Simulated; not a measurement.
# Pr⁺: atomic calculation

System: Pr⁺ (Z = 59, 58 electrons) in the configuration [Xe] 4f3 6s1 (4f5/2: 3).
Method: Dirac Kohn-Sham, PBE, spin-unpolarised, spherical densities, point nucleus (the in-house radial solver).

**The input**
```
Z 59
configuration [Xe] 4f3 6s1
relativity Dirac
functional pbe,pbe
spin unpolarised
j_filling energy
nucleus point
c 137.035999084
```

Energies in input and log are in hartree, lengths in bohr.

Hardware: 1 CPU thread, shared host.

**Output**
```
1s1/2   1   2.0000       -1535.58607081
2s1/2   1   2.0000        -247.09970417
2p1/2   1   2.0000        -233.53243254
2p3/2   1   4.0000        -215.80992346
3s1/2   1   2.0000         -53.46797547
3p1/2   1   2.0000         -47.70114838
3p3/2   1   4.0000         -44.18984938
3d3/2   1   4.0000         -34.13438357
3d5/2   1   6.0000         -33.37763358
4s1/2   1   2.0000         -10.79312377
4p1/2   1   2.0000          -8.63578965
4p3/2   1   4.0000          -7.88057790
4d3/2   1   4.0000          -4.34076198
4d5/2   1   6.0000          -4.20832808
4f5/2   1   3.0000          -0.26158799
4f7/2   1   0.0000          -0.24904154
5s1/2   1   2.0000          -1.64551149
5p1/2   1   2.0000          -1.07356780
5p3/2   1   4.0000          -0.97122670
6s1/2   1   1.0000          -0.29664828
Etot -9242.422567581389
Ekin 9942.127196070449
Encl -22541.77100629949
Eh 3573.7689447362227
Exc -216.54770208857218
err 4.586683034299028e-09
it 14
```

**Slater integrals of the outer shells (hartree)**

| integral | value |
| --- | --- |
| F0(4f5/2,4f5/2) | 0.8191 |
| F2(4f5/2,4f5/2) | 0.3687 |
| F4(4f5/2,4f5/2) | 0.2275 |
| F6(4f5/2,4f5/2) | 0.1627 |
| F0(4f5/2,6s1/2) | 0.2832 |
| G3(4f5/2,6s1/2) | 0.0151 |
| F0(4f5/2,5p3/2) | 0.5805 |
| F2(4f5/2,5p3/2) | 0.2173 |
| G2(4f5/2,5p3/2) | 0.1342 |
| G4(4f5/2,5p3/2) | 0.0990 |
| F0(4f5/2,5p1/2) | 0.6029 |
| F2(4f5/2,5p1/2) | 0.2325 |
| G2(4f5/2,5p1/2) | 0.1482 |
| G4(4f5/2,5p1/2) | 0.1087 |
| F0(4f5/2,4f7/2) | 0.8127 |
| F2(4f5/2,4f7/2) | 0.3653 |
| F4(4f5/2,4f7/2) | 0.2254 |
| F6(4f5/2,4f7/2) | 0.1611 |
| G0(4f5/2,4f7/2) | 0.8113 |
| G2(4f5/2,4f7/2) | 0.3648 |

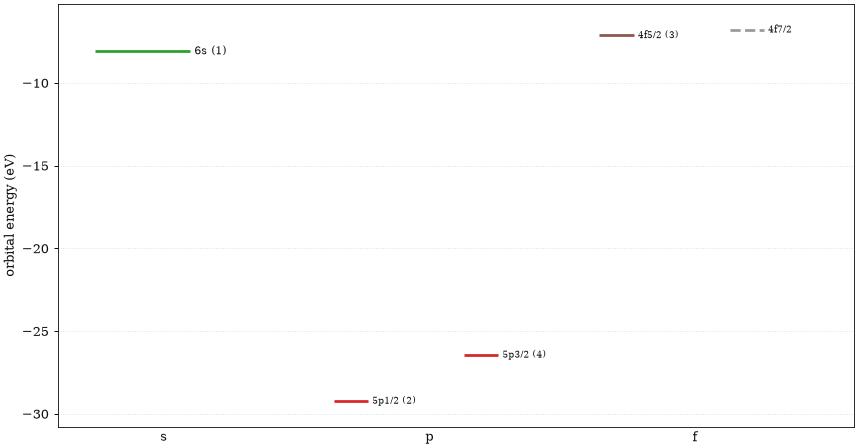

The outer levels are drawn by angular momentum (occupations in brackets, the lower j at the left of each column, empty levels dashed). The highest occupied level is 4f5/2 at −7.12 eV. From the top down the occupied levels run 4f5/2 (−7.12 eV), 6s (−8.07 eV), 5p3/2 (−26.4 eV), 5p1/2 (−29.2 eV). The lowest empty level drawn is 4f7/2 at −6.78 eV. Spin-orbit splittings: 4f 0.341 eV, 5p 2.78 eV.

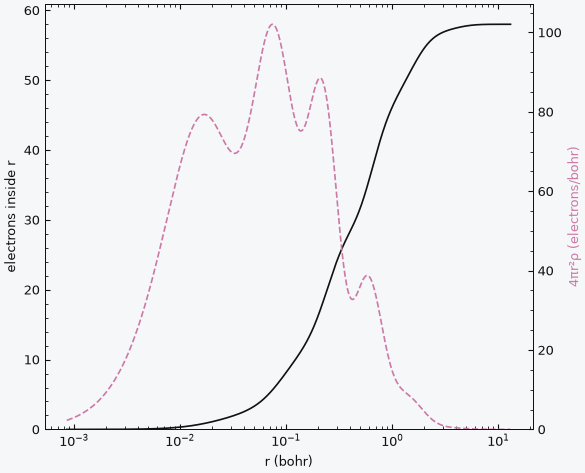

The number of electrons inside radius r (solid) and the radial density 4πr²ρ (dashed). The count levels off at 58 electrons. Half of them lie within 0.421 bohr, 90 % within 1.61 bohr and 99 % within 3.90 bohr. The radial density has minima at 0.0327, 0.138 and 0.423 bohr, where the count stands at 2.0, 11.2 and 29.1; these part the shells that the density resolves.

**Results in brief**

- outcome: converged
- total energy: −9242.4226 hartree
- kinetic energy: 9942.1272 hartree
- electron–nucleus energy: −22541.7710 hartree
- Hartree energy: 3573.7689 hartree
- exchange–correlation energy: −216.547702 hartree
- radius at density 0.001 e/bohr³: 4.63 bohr
- SCF iterations: 14

The run behind this needed 0.18 s of wall time on one thread (processor not recorded).
